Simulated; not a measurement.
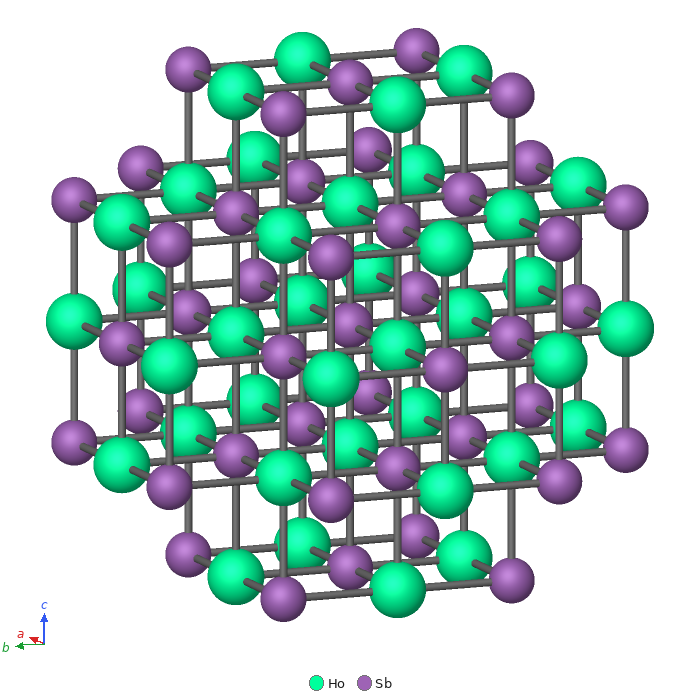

System HoSb (space group Fm-3m, No. 225); source of the atomic positions: the end point of a relaxation with DFT, PBE, PAW with the program's default frozen-core files, scalar-relativistic.

Bonds are taken as Ho–Sb below 3.5 Å; no other contact counts. The graph is simplified in the usual way: terminal and isolated atoms are pruned, two-connected atoms become edges.

Q: What kind of net remains, and which atoms are its nodes?

A: A uninodal 6-connected, three-periodic net: Ho and Sb are 6-connected nodes.

Q: Does the net have a name?

A: It is the pcu net, known from NaCl, ReO3 and the B-X framework of perovskite.

Q: Is the net interpenetrated?

A: It is a single net, without interpenetration.

Q: How many nodes does the smallest cycle have?

A: Four.

The simplified net, drawn on the atoms' positions. Nodes are coloured by element. Short stubs are edges that leave the cut-out.

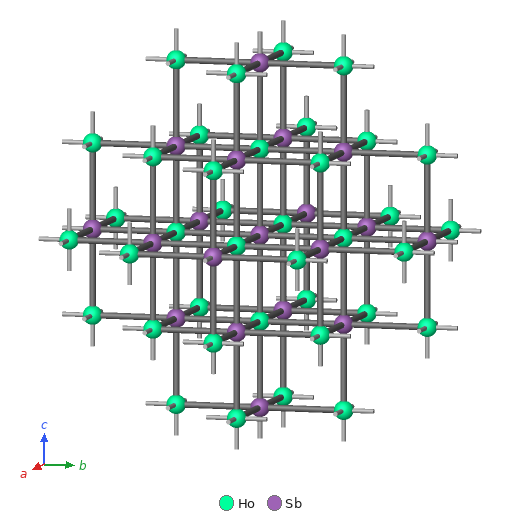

Cost: the run behind this (2 atoms in its input) took 53 s of wall time on one thread (processor not recorded). The command was `dft run input.yaml --threads 1 --pin off --max-ram 3072MiB --backend cpu --events-out ev --progress --plain --runs-dir out`. The program was a development build.
